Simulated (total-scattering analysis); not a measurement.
# Cooling Al₇₈Mg₂₂: from the melt to an amorphous solid

Here are three simulated samples of Al₇₈Mg₂₂ that differ in temperature. The method: classical molecular dynamics, MEAM Al-Si-Mg-Cu-Fe potential (Jelinek et al., Phys. Rev. B 85, 245102 (2012)). Each curve is an average over some 8 ps. The melt was made from a random start and cooled at 200 K/ps.

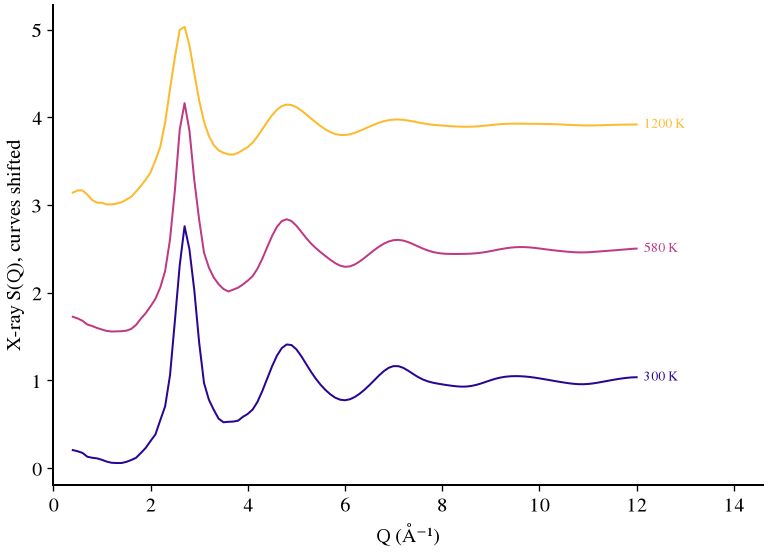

| temperature (K) | density (g/cm³) | highest peak of S(Q) (Å⁻¹) | S there |
| --- | --- | --- | --- |
| 300 | 2.18 | 2.71 | 2.76 |
| 580 | 2.13 | 2.69 | 2.68 |
| 1200 | 1.98 | 2.66 | 2.14 |

On cooling from 1200 to 300 K the highest peak of S(Q) grows from 2.14 to 2.76: the colder the sample, the sharper its local order. The hottest sample is 9.4 % less dense than the coldest. At 300 K the atoms hardly diffuse any more, yet the curve still looks like a liquid's: broad waves and no sharp lines. That is what marks an amorphous solid. So fast a quench leaves no time for crystals; at ordinary rates they may well form.

Run time: 70 s on 1 thread of Arm Neoverse V2, shared host (LAMMPS, dynamics of 27345 steps in all, Mg87Al313, 400 atoms).
